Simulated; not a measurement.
**GaPH (doublet): PBE, r2SCAN, PBE0, B3LYP, CAM-B3LYP over vertical spin and charge gaps and displaced geometries, cc-pVDZ**

Aim: run GaPH (doublet) with these functionals over vertical spin and charge gaps and displaced geometries, and hold them against the top wave-function level at the same points.

Computed with an electronic-structure code, Gaussian basis. Level: cc-pVDZ, all electrons in the functionals.

To be run: PBE, r2SCAN, PBE0, B3LYP, CAM-B3LYP, at charge 0, doublet; charge 0, quartet; charge 1, singlet; charge 1, triplet; displaced geometry v1; displaced geometry v2 (not every functional at every point).

27 further runs of the same task are left out: 7 for a known fault of the program, 8 that didn't finish, 12 set aside as unsound or not needed.

## 1. The system

The geometry is a PBE0/def2-TZVP stationary point (not a proven minimum). No spin-orbit coupling is included. The filled d shell of Ga may be among the frozen orbitals whatever the setting's name suggests; the logs give the count.

3 atoms, charge 0, spin multiplicity 2.

Atoms are counted from 1 here; the program's logs count them from 0.

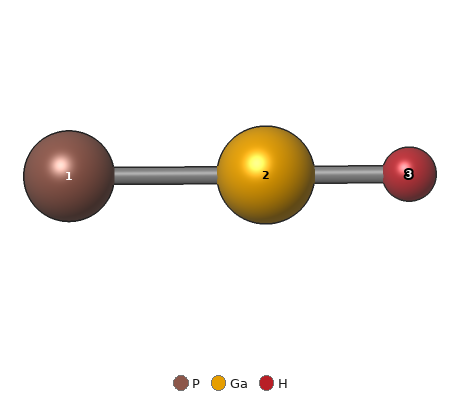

The geometry (phosphorus brown, gallium amber, hydrogen red); atoms are numbered from 1 in the order of the file.

No dispersion term is added. B3LYP takes the VWN-RPA correlation.

The geometry shown and the zero of energy belong to the point charge 0, doublet. The yardstick, UCCSDT(Q), and other wave-function levels (R restricted, U unrestricted, valence and pair active spaces) come from earlier runs.

## 2. PBE, charge 0, doublet

Input file in.yaml:

```yaml
crystal:
  periodic: [false, false, false]
  atoms:
    - {symbol: P, position_ang: [0.000000, 0.000000, 1.935800]}
    - {symbol: Ga, position_ang: [0.000000, 0.000000, -0.192200]}
    - {symbol: H, position_ang: [0.000000, 0.000000, -1.743600]}
basis:
  gaussian: {orbitals: cc-pVDZ}
magnetization: {spin_polarized: true, initial_magnetization: 1}
hamiltonian: {xc: {name: PBE}}
output: {orbitals: {seedname: orbitals}}
```

The run is started by

```
$ dft run in.yaml --threads 1 --pin off --events-out ev --progress --plain --max-ram 2393MiB
```

Standard output, cut to the lines that bear on the results:

```text
Functional definition: PBE
  name "PBE"
  cite "Perdew, Burke & Ernzerhof, Phys. Rev. Lett. 77, 3865 (1996) doi:10.1103/PhysRevLett.77.3865"
  parent pbe
[...]
558 factors; integrals over basis functions are off by at most 1.0e-3 eV
[...]
mean field -61668.19817985 eV, -2266.2644829034 hartree, gradient 2.5e-5 eV, S^2 0.754291; 1 other end points of the search recorded, 0 dependent functions left out
reference -61668.19821131 eV, -2266.2644840595 hartree; 24, 23 occupied and 26, 27 virtual orbitals, 558 factors
Total energy: -61668.19821131 eV, -2266.2644840595 hartree
```

Run time: 3.6 s. Hardware: 1 thread of Arm Neoverse N1, shared host.

From the report: ⟨S²⟩ of the determinant 0.754 (pure doublet: 0.75).

## 3. PBE, charge 0, quartet

in.yaml, as its differences from that of step 2:

```diff
@@ -8,3 +8,3 @@
   gaussian: {orbitals: cc-pVDZ}
-magnetization: {spin_polarized: true, initial_magnetization: 1}
+magnetization: {spin_polarized: true, initial_magnetization: 3}
 hamiltonian: {xc: {name: PBE}}
```

Launched as before.

Standard output, cut to the lines that bear on the results:

```text
Functional definition: PBE
  name "PBE"
  cite "Perdew, Burke & Ernzerhof, Phys. Rev. Lett. 77, 3865 (1996) doi:10.1103/PhysRevLett.77.3865"
  parent pbe
[...]
558 factors; integrals over basis functions are off by at most 1.0e-3 eV
[...]
mean field -61665.58617888 eV, -2266.1684936383 hartree, gradient 2.0e-5 eV, S^2 3.757908; 10 other end points of the search recorded, 0 dependent functions left out
reference -61665.58621379 eV, -2266.1684949213 hartree; 25, 22 occupied and 25, 28 virtual orbitals, 558 factors
Total energy: -61665.58621379 eV, -2266.1684949213 hartree
```

It took 11 s on 1 thread of Arm Neoverse N1, shared host.

From the report: ⟨S²⟩ of the determinant 3.758 (pure quartet: 3.75).

From charge 0, doublet: +2.612 eV.

## 4. PBE, charge 1, singlet

in.yaml, as its differences from that of step 3:

```diff
@@ -8,3 +8,4 @@
   gaussian: {orbitals: cc-pVDZ}
-magnetization: {spin_polarized: true, initial_magnetization: 3}
+total_charge: 1
+magnetization: {spin_polarized: true, initial_magnetization: 0}
 hamiltonian: {xc: {name: PBE}}
```

Launched as before.

Standard output, cut to the lines that bear on the results:

```text
Functional definition: PBE
  name "PBE"
  cite "Perdew, Burke & Ernzerhof, Phys. Rev. Lett. 77, 3865 (1996) doi:10.1103/PhysRevLett.77.3865"
  parent pbe
[...]
558 factors; integrals over basis functions are off by at most 1.0e-3 eV
[...]
mean field -61659.87594802 eV, -2265.9586465247 hartree, gradient 4.0e-5 eV, S^2 1.006035; 10 other end points of the search recorded, 0 dependent functions left out
reference -61659.87598205 eV, -2265.9586477754 hartree; 23, 23 occupied and 27, 27 virtual orbitals, 558 factors
Total energy: -61659.87598205 eV, -2265.9586477754 hartree
```

Run time: 15 s. Hardware: 1 thread of Arm Neoverse N1, shared host.

From the report: ⟨S²⟩ of the determinant 1.006 (pure singlet: 0.00). The determinant is far from a pure spin state, so its energy mixes those of several spin states (harmless only where they are near-degenerate, as at dissociation).

From charge 0, doublet: +8.322 eV.

## 5. PBE, charge 1, triplet

in.yaml, as its differences from that of step 4:

```diff
@@ -9,3 +9,3 @@
 total_charge: 1
-magnetization: {spin_polarized: true, initial_magnetization: 0}
+magnetization: {spin_polarized: true, initial_magnetization: 2}
 hamiltonian: {xc: {name: PBE}}
```

The command is unchanged.

Standard output, cut to the lines that bear on the results:

```text
Functional definition: PBE
  name "PBE"
  cite "Perdew, Burke & Ernzerhof, Phys. Rev. Lett. 77, 3865 (1996) doi:10.1103/PhysRevLett.77.3865"
  parent pbe
[...]
558 factors; integrals over basis functions are off by at most 1.0e-3 eV
[...]
mean field -61660.19760830 eV, -2265.9704673220 hartree, gradient 1.3e-5 eV, S^2 2.004815; 0 other end points of the search recorded, 0 dependent functions left out
reference -61660.19764409 eV, -2265.9704686373 hartree; 24, 22 occupied and 26, 28 virtual orbitals, 558 factors
Total energy: -61660.19764409 eV, -2265.9704686373 hartree
```

It took 2.4 s on 1 thread of Arm Neoverse N1, shared host.

From the report: ⟨S²⟩ of the determinant 2.005 (pure triplet: 2.00).

From charge 0, doublet: +8.001 eV.

## 6. PBE, displaced geometry v1

Input file in.yaml:

```yaml
crystal:
  periodic: [false, false, false]
  atoms:
    - {symbol: P, position_ang: [-0.015433, -0.009008, 1.957440]}
    - {symbol: Ga, position_ang: [-0.016266, -0.025151, -0.181713]}
    - {symbol: H, position_ang: [0.031698, 0.034159, -1.775727]}
basis:
  gaussian: {orbitals: cc-pVDZ}
magnetization: {spin_polarized: true, initial_magnetization: 1}
hamiltonian: {xc: {name: PBE}}
output: {orbitals: {seedname: orbitals}}
```

The command is unchanged.

Standard output, cut to the lines that bear on the results:

```text
Functional definition: PBE
  name "PBE"
  cite "Perdew, Burke & Ernzerhof, Phys. Rev. Lett. 77, 3865 (1996) doi:10.1103/PhysRevLett.77.3865"
  parent pbe
[...]
558 factors; integrals over basis functions are off by at most 9.7e-4 eV
[...]
mean field -61668.19908640 eV, -2266.2645162187 hartree, gradient 4.0e-6 eV, S^2 0.754414; 3 other end points of the search recorded, 0 dependent functions left out
reference -61668.19911783 eV, -2266.2645173737 hartree; 24, 23 occupied and 26, 27 virtual orbitals, 558 factors
Total energy: -61668.19911783 eV, -2266.2645173737 hartree
```

Wall time 18 s (1 thread of Arm Neoverse N1, shared host).

From the report: ⟨S²⟩ of the determinant 0.754 (pure doublet: 0.75).

From charge 0, doublet: -0.001 eV.

## 7. PBE, displaced geometry v2

Input file in.yaml:

```yaml
crystal:
  periodic: [false, false, false]
  atoms:
    - {symbol: P, position_ang: [0.084376, 0.005225, 1.930798]}
    - {symbol: Ga, position_ang: [-0.080498, 0.013599, -0.185609]}
    - {symbol: H, position_ang: [-0.003878, -0.018825, -1.745189]}
basis:
  gaussian: {orbitals: cc-pVDZ}
magnetization: {spin_polarized: true, initial_magnetization: 1}
hamiltonian: {xc: {name: PBE}}
output: {orbitals: {seedname: orbitals}}
```

The command is unchanged.

Standard output, cut to the lines that bear on the results:

```text
Functional definition: PBE
  name "PBE"
  cite "Perdew, Burke & Ernzerhof, Phys. Rev. Lett. 77, 3865 (1996) doi:10.1103/PhysRevLett.77.3865"
  parent pbe
[...]
558 factors; integrals over basis functions are off by at most 9.9e-4 eV
[...]
mean field -61668.18611562 eV, -2266.2640395513 hartree, gradient 5.8e-6 eV, S^2 0.754253; 4 other end points of the search recorded, 0 dependent functions left out
reference -61668.18614718 eV, -2266.2640407110 hartree; 24, 23 occupied and 26, 27 virtual orbitals, 558 factors
Total energy: -61668.18614718 eV, -2266.2640407110 hartree
```

Wall time 30 s (1 thread of Arm Neoverse N1, shared host).

From the report: ⟨S²⟩ of the determinant 0.754 (pure doublet: 0.75).

From charge 0, doublet: +0.012 eV.

## 8. r2SCAN, charge 0, doublet

Input file in.yaml:

```yaml
crystal:
  periodic: [false, false, false]
  atoms:
    - {symbol: P, position_ang: [0.000000, 0.000000, 1.935800]}
    - {symbol: Ga, position_ang: [0.000000, 0.000000, -0.192200]}
    - {symbol: H, position_ang: [0.000000, 0.000000, -1.743600]}
basis:
  gaussian: {orbitals: cc-pVDZ}
magnetization: {spin_polarized: true, initial_magnetization: 1}
hamiltonian: {xc: {name: r2SCAN}}
output: {forces: true}
```

Launched as before.

Standard output:

```text
Functional definition: r2SCAN
  name "r2SCAN"
  cite "Furness, Kaplan, Ning, Perdew & Sun, J. Phys. Chem. Lett. 11, 8208 (2020) doi:10.1021/acs.jpclett.0c02405"
  cite "Furness, Kaplan, Ning, Perdew & Sun, J. Phys. Chem. Lett. 11, 9248 (2020) doi:10.1021/acs.jpclett.0c03077"
  parent r2scan
  parameter k0 = 0.174
  parameter k1 = 0.065
  parameter a1 = 4.9479
  exchange = r2scan_x(k0 = k0, k1 = k1, a1 = a1)
  correlation = r2scan_c
558 factors; integrals over basis functions are off by at most 1.0e-3 eV
mean field evaluation 1: about -61678.0438 eV, gradient 1.3e1 eV
mean field evaluation 2: about -61669.6489 eV, gradient 3.3e1 eV
mean field evaluation 4: about -61679.3510 eV, gradient 1.2e0 eV
mean field evaluation 8: about -61679.3617 eV, gradient 2.5e-2 eV
mean field evaluation 16: about -61679.3617 eV, gradient 2.9e-5 eV
mean field evaluation 32: about -61679.3148 eV, gradient 9.9e-1 eV
mean field -61679.36172036 eV, -2266.6747354503 hartree, gradient 2.9e-5 eV, S^2 0.759337; 3 other end points of the search recorded, 0 dependent functions left out
the calculation of the forces begins
reference -61679.36173204 eV, -2266.6747358794 hartree; 24, 23 occupied and 26, 27 virtual orbitals, 558 factors
Total energy: -61679.36173204 eV, -2266.6747358794 hartree
Atom 0 at     0.000000     0.000000     1.935800 Å, force    -0.000000    -0.000000     0.167820 eV/Å
Atom 1 at     0.000000     0.000000    -0.192200 Å, force     0.000000     0.000000    -0.188620 eV/Å
Atom 2 at     0.000000     0.000000    -1.743600 Å, force    -0.000000    -0.000000     0.020800 eV/Å
Dipole moment:     0.000000    -0.000000    -0.505548 e Å
```

Wall time 12 s (1 thread of Arm Neoverse N1, shared host).

From the report: ⟨S²⟩ of the determinant 0.759 (pure doublet: 0.75).

## 9. r2SCAN, charge 0, quartet

in.yaml, as its differences from that of step 8:

```diff
@@ -8,3 +8,3 @@
   gaussian: {orbitals: cc-pVDZ}
-magnetization: {spin_polarized: true, initial_magnetization: 1}
+magnetization: {spin_polarized: true, initial_magnetization: 3}
 hamiltonian: {xc: {name: r2SCAN}}
```

Same command.

Standard output:

```text
Functional definition: r2SCAN
  name "r2SCAN"
  cite "Furness, Kaplan, Ning, Perdew & Sun, J. Phys. Chem. Lett. 11, 8208 (2020) doi:10.1021/acs.jpclett.0c02405"
  cite "Furness, Kaplan, Ning, Perdew & Sun, J. Phys. Chem. Lett. 11, 9248 (2020) doi:10.1021/acs.jpclett.0c03077"
  parent r2scan
  parameter k0 = 0.174
  parameter k1 = 0.065
  parameter a1 = 4.9479
  exchange = r2scan_x(k0 = k0, k1 = k1, a1 = a1)
  correlation = r2scan_c
558 factors; integrals over basis functions are off by at most 1.0e-3 eV
mean field evaluation 1: about -61676.3945 eV, gradient 7.7e0 eV
mean field evaluation 2: about -61676.6848 eV, gradient 5.0e0 eV
mean field evaluation 4: about -61676.8863 eV, gradient 4.7e-1 eV
mean field evaluation 8: about -61676.8849 eV, gradient 1.2e-2 eV
mean field evaluation 16: about -61676.8171 eV, gradient 2.2e0 eV
mean field evaluation 32: about -61676.0303 eV, gradient 6.8e-1 eV
mean field -61676.88488571 eV, -2266.5837134556 hartree, gradient 3.9e-5 eV, S^2 3.767502; 7 other end points of the search recorded, 0 dependent functions left out
the calculation of the forces begins
reference -61676.88489801 eV, -2266.5837139078 hartree; 25, 22 occupied and 25, 28 virtual orbitals, 558 factors
Total energy: -61676.88489801 eV, -2266.5837139078 hartree
Atom 0 at     0.000000     0.000000     1.935800 Å, force    -0.000000    -0.000000     3.396900 eV/Å
Atom 1 at     0.000000     0.000000    -0.192200 Å, force     0.000000     0.000000    -3.721435 eV/Å
Atom 2 at     0.000000     0.000000    -1.743600 Å, force    -0.000000    -0.000000     0.324535 eV/Å
Dipole moment:    -0.000000    -0.000000     0.113479 e Å
```

Wall time 18 s (1 thread of Arm Neoverse N1, shared host).

From the report: ⟨S²⟩ of the determinant 3.768 (pure quartet: 3.75).

From charge 0, doublet: +2.477 eV.

## 10. r2SCAN, charge 1, singlet

in.yaml, as its differences from that of step 9:

```diff
@@ -8,3 +8,4 @@
   gaussian: {orbitals: cc-pVDZ}
-magnetization: {spin_polarized: true, initial_magnetization: 3}
+total_charge: 1
+magnetization: {spin_polarized: true, initial_magnetization: 0}
 hamiltonian: {xc: {name: r2SCAN}}
```

The command is unchanged.

Standard output:

```text
Functional definition: r2SCAN
  name "r2SCAN"
  cite "Furness, Kaplan, Ning, Perdew & Sun, J. Phys. Chem. Lett. 11, 8208 (2020) doi:10.1021/acs.jpclett.0c02405"
  cite "Furness, Kaplan, Ning, Perdew & Sun, J. Phys. Chem. Lett. 11, 9248 (2020) doi:10.1021/acs.jpclett.0c03077"
  parent r2scan
  parameter k0 = 0.174
  parameter k1 = 0.065
  parameter a1 = 4.9479
  exchange = r2scan_x(k0 = k0, k1 = k1, a1 = a1)
  correlation = r2scan_c
558 factors; integrals over basis functions are off by at most 1.0e-3 eV
mean field evaluation 1: about -61668.5727 eV, gradient 1.3e1 eV
mean field evaluation 2: about -61667.0133 eV, gradient 1.8e1 eV
mean field evaluation 4: about -61669.8017 eV, gradient 2.2e0 eV
mean field evaluation 8: about -61669.7767 eV, gradient 2.7e0 eV
mean field evaluation 16: about -61671.0690 eV, gradient 1.8e-5 eV
mean field evaluation 32: about -61669.8280 eV, gradient 1.1e0 eV
mean field evaluation 64: about -61669.8444 eV, gradient 1.2e-4 eV
mean field -61671.06907130 eV, -2266.3699862182 hartree, gradient 1.1e-5 eV, S^2 1.011858; 7 other end points of the search recorded, 0 dependent functions left out
the calculation of the forces begins
reference -61671.06908353 eV, -2266.3699866679 hartree; 23, 23 occupied and 27, 27 virtual orbitals, 558 factors
Total energy: -61671.06908353 eV, -2266.3699866679 hartree
Atom 0 at     0.000000     0.000000     1.935800 Å, force    -0.000000    -0.000000     2.389742 eV/Å
Atom 1 at     0.000000     0.000000    -0.192200 Å, force     0.000000     0.000000    -2.661228 eV/Å
Atom 2 at     0.000000     0.000000    -1.743600 Å, force    -0.000000    -0.000000     0.271486 eV/Å
Dipole moment:     0.000000    -0.000000    -0.106924 e Å
```

Run time: 32 s. Hardware: 1 thread of Arm Neoverse N1, shared host.

From the report: ⟨S²⟩ of the determinant 1.012 (pure singlet: 0.00). The determinant is far from a pure spin state, so its energy mixes those of several spin states (harmless only where they are near-degenerate, as at dissociation).

From charge 0, doublet: +8.293 eV.

## 11. r2SCAN, charge 1, triplet

in.yaml, as its differences from that of step 10:

```diff
@@ -9,3 +9,3 @@
 total_charge: 1
-magnetization: {spin_polarized: true, initial_magnetization: 0}
+magnetization: {spin_polarized: true, initial_magnetization: 2}
 hamiltonian: {xc: {name: r2SCAN}}
```

Launched as before.

Standard output:

```text
Functional definition: r2SCAN
  name "r2SCAN"
  cite "Furness, Kaplan, Ning, Perdew & Sun, J. Phys. Chem. Lett. 11, 8208 (2020) doi:10.1021/acs.jpclett.0c02405"
  cite "Furness, Kaplan, Ning, Perdew & Sun, J. Phys. Chem. Lett. 11, 9248 (2020) doi:10.1021/acs.jpclett.0c03077"
  parent r2scan
  parameter k0 = 0.174
  parameter k1 = 0.065
  parameter a1 = 4.9479
  exchange = r2scan_x(k0 = k0, k1 = k1, a1 = a1)
  correlation = r2scan_c
558 factors; integrals over basis functions are off by at most 1.0e-3 eV
mean field evaluation 1: about -61670.1788 eV, gradient 1.3e1 eV
mean field evaluation 2: about -61669.5032 eV, gradient 1.5e1 eV
mean field evaluation 4: about -61671.3568 eV, gradient 4.1e-1 eV
mean field evaluation 8: about -61671.3543 eV, gradient 1.2e-2 eV
mean field evaluation 16: about -61671.3543 eV, gradient 2.9e-5 eV
mean field -61671.35426612 eV, -2266.3804669346 hartree, gradient 2.9e-5 eV, S^2 2.008921; 0 other end points of the search recorded, 0 dependent functions left out
the calculation of the forces begins
reference -61671.35427868 eV, -2266.3804673963 hartree; 24, 22 occupied and 26, 28 virtual orbitals, 558 factors
Total energy: -61671.35427868 eV, -2266.3804673963 hartree
Atom 0 at     0.000000     0.000000     1.935800 Å, force    -0.000000    -0.000000     2.388741 eV/Å
Atom 1 at     0.000000     0.000000    -0.192200 Å, force     0.000000     0.000000    -2.644115 eV/Å
Atom 2 at     0.000000     0.000000    -1.743600 Å, force    -0.000000    -0.000000     0.255374 eV/Å
Dipole moment:     0.000000    -0.000000    -0.129853 e Å
```

Run time: 7.5 s. Hardware: 1 thread of Arm Neoverse N1, shared host.

From the report: ⟨S²⟩ of the determinant 2.009 (pure triplet: 2.00).

From charge 0, doublet: +8.007 eV.

## 12. r2SCAN, displaced geometry v1

Input file in.yaml:

```yaml
crystal:
  periodic: [false, false, false]
  atoms:
    - {symbol: P, position_ang: [-0.015433, -0.009008, 1.957440]}
    - {symbol: Ga, position_ang: [-0.016266, -0.025151, -0.181713]}
    - {symbol: H, position_ang: [0.031698, 0.034159, -1.775727]}
basis:
  gaussian: {orbitals: cc-pVDZ}
magnetization: {spin_polarized: true, initial_magnetization: 1}
hamiltonian: {xc: {name: r2SCAN}}
```

Same command.

Standard output, cut to the lines that bear on the results:

```text
Functional definition: r2SCAN
  name "r2SCAN"
  cite "Furness, Kaplan, Ning, Perdew & Sun, J. Phys. Chem. Lett. 11, 8208 (2020) doi:10.1021/acs.jpclett.0c02405"
  cite "Furness, Kaplan, Ning, Perdew & Sun, J. Phys. Chem. Lett. 11, 9248 (2020) doi:10.1021/acs.jpclett.0c03077"
  parent r2scan
[...]
558 factors; integrals over basis functions are off by at most 9.7e-4 eV
[...]
mean field -61679.34656317 eV, -2266.6741784337 hartree, gradient 6.7e-6 eV, S^2 0.759688; 5 other end points of the search recorded, 0 dependent functions left out
reference -61679.34657479 eV, -2266.6741788610 hartree; 24, 23 occupied and 26, 27 virtual orbitals, 558 factors
Total energy: -61679.34657479 eV, -2266.6741788610 hartree
```

Run time: 73 s. Hardware: 1 thread of Arm Neoverse N1, shared host.

From the report: ⟨S²⟩ of the determinant 0.760 (pure doublet: 0.75).

From charge 0, doublet: +0.015 eV.

## 13. r2SCAN, displaced geometry v2

Input file in.yaml:

```yaml
crystal:
  periodic: [false, false, false]
  atoms:
    - {symbol: P, position_ang: [0.084376, 0.005225, 1.930798]}
    - {symbol: Ga, position_ang: [-0.080498, 0.013599, -0.185609]}
    - {symbol: H, position_ang: [-0.003878, -0.018825, -1.745189]}
basis:
  gaussian: {orbitals: cc-pVDZ}
magnetization: {spin_polarized: true, initial_magnetization: 1}
hamiltonian: {xc: {name: r2SCAN}}
output: {forces: true}
```

Launched as before.

Standard output:

```text
Functional definition: r2SCAN
  name "r2SCAN"
  cite "Furness, Kaplan, Ning, Perdew & Sun, J. Phys. Chem. Lett. 11, 8208 (2020) doi:10.1021/acs.jpclett.0c02405"
  cite "Furness, Kaplan, Ning, Perdew & Sun, J. Phys. Chem. Lett. 11, 9248 (2020) doi:10.1021/acs.jpclett.0c03077"
  parent r2scan
  parameter k0 = 0.174
  parameter k1 = 0.065
  parameter a1 = 4.9479
  exchange = r2scan_x(k0 = k0, k1 = k1, a1 = a1)
  correlation = r2scan_c
558 factors; integrals over basis functions are off by at most 9.9e-4 eV
mean field evaluation 1: about -61678.0294 eV, gradient 1.3e1 eV
mean field evaluation 2: about -61669.7011 eV, gradient 3.2e1 eV
mean field evaluation 4: about -61679.3366 eV, gradient 1.2e0 eV
mean field evaluation 8: about -61679.3479 eV, gradient 2.8e-2 eV
mean field evaluation 16: about -61679.3480 eV, gradient 1.1e-4 eV
mean field evaluation 32: about -61679.3477 eV, gradient 1.1e-2 eV
mean field evaluation 64: about -61679.3456 eV, gradient 2.0e-1 eV
mean field evaluation 96: about -61679.1848 eV, gradient 3.5e0 eV
mean field -61679.34811570 eV, -2266.6742354883 hartree, gradient 2.4e-6 eV, S^2 0.759207; 6 other end points of the search recorded, 0 dependent functions left out
the calculation of the forces begins
reference -61679.34812738 eV, -2266.6742359174 hartree; 24, 23 occupied and 26, 27 virtual orbitals, 558 factors
Total energy: -61679.34812738 eV, -2266.6742359174 hartree
Atom 0 at     0.084376     0.005225     1.930798 Å, force    -0.060357     0.014911     0.281015 eV/Å
Atom 1 at    -0.080498     0.013599    -0.185609 Å, force     0.179712    -0.039930    -0.438575 eV/Å
Atom 2 at    -0.003878    -0.018825    -1.745189 Å, force    -0.119355     0.025019     0.157560 eV/Å
Dipole moment:    -0.064008     0.006901    -0.496344 e Å
```

Wall time 2.1 min (1 thread of Arm Neoverse N1, shared host).

From the report: ⟨S²⟩ of the determinant 0.759 (pure doublet: 0.75).

From charge 0, doublet: +0.014 eV.

[end of part 1 of 3]
